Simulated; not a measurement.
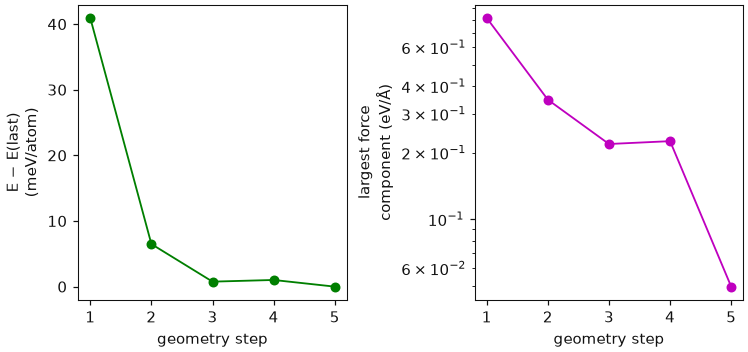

History of a geometry optimisation. The run: H3BrO (Cm, 5 atoms in the cell), by DFT BLYP, scalar-relativistic, plane waves, PAW; cutoff 353.75 eV, 1×1×1 k-mesh, Gaussian smearing of 0.1 eV. Only the atoms move.

It had not finished: it stopped at geometry 5. The energy fell by about 41 meV/atom from the first step to the last. Step 4 went uphill and was rejected by the line search. The largest force component goes from about 0.81 eV/Å at the start to 0.05 eV/Å at the end.

Cost: the BLYP relaxation behind this (5 atoms in its input) lasted 6.1 s of wall time on one thread (processor not recorded). The program was a development build.
